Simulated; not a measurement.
# La₃In: Eliashberg function

La₃In, cubic, space group Pm3̄m (No. 221); a = 4.964 Å. Computed with PBEsol: phonons by linear response on 2 × 2 × 2 wavevectors and couplings interpolated to an 8 × 8 × 8 mesh, at the computed lattice constants.

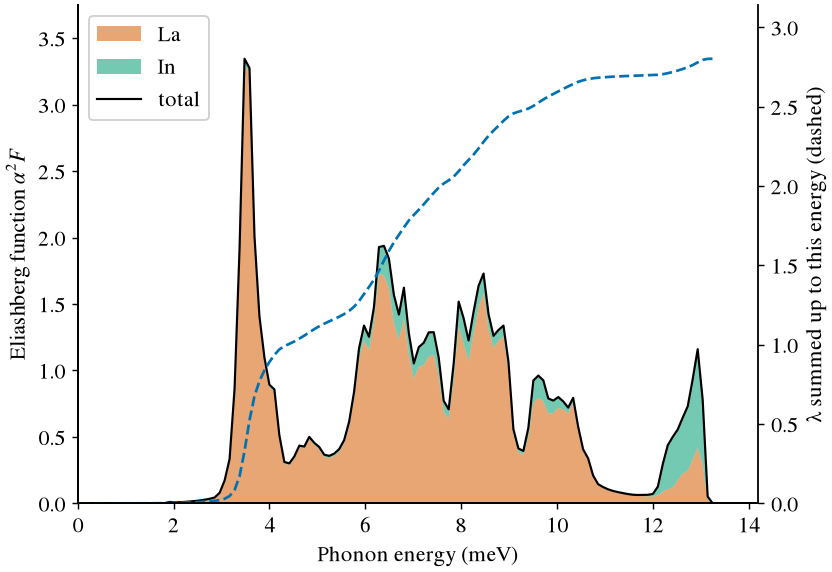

α²F counts the phonons at each energy, weighted by how strongly they scatter electrons at the Fermi level; λ is twice the integral of α²F(ω)/ω. The dashed line ends at λ = 2.80. Phonons under 6.2 meV supply half of it. La accounts for 91 % of λ. The logarithmic mean of the phonon energies, weighted by the coupling, is 5.7 meV. With μ* = 0.1 for the Coulomb repulsion the Allen–Dynes formula turns these numbers into a superconducting transition near 14 K, an estimate that depends strongly on λ and μ*. Halving the mesh of the coupling within this run changes λ by 7 %, so it is settled no better than that.

Cost of the run (DFPT phonons and electron-phonon coupling, PBEsol, La3In, 4 atoms, k-mesh 6×6×6, cutoff 420 eV, q-mesh 2×2×2, dense mesh 8×8×8): 3.7 min of wall time on 8 threads of Arm Neoverse V2, shared host.
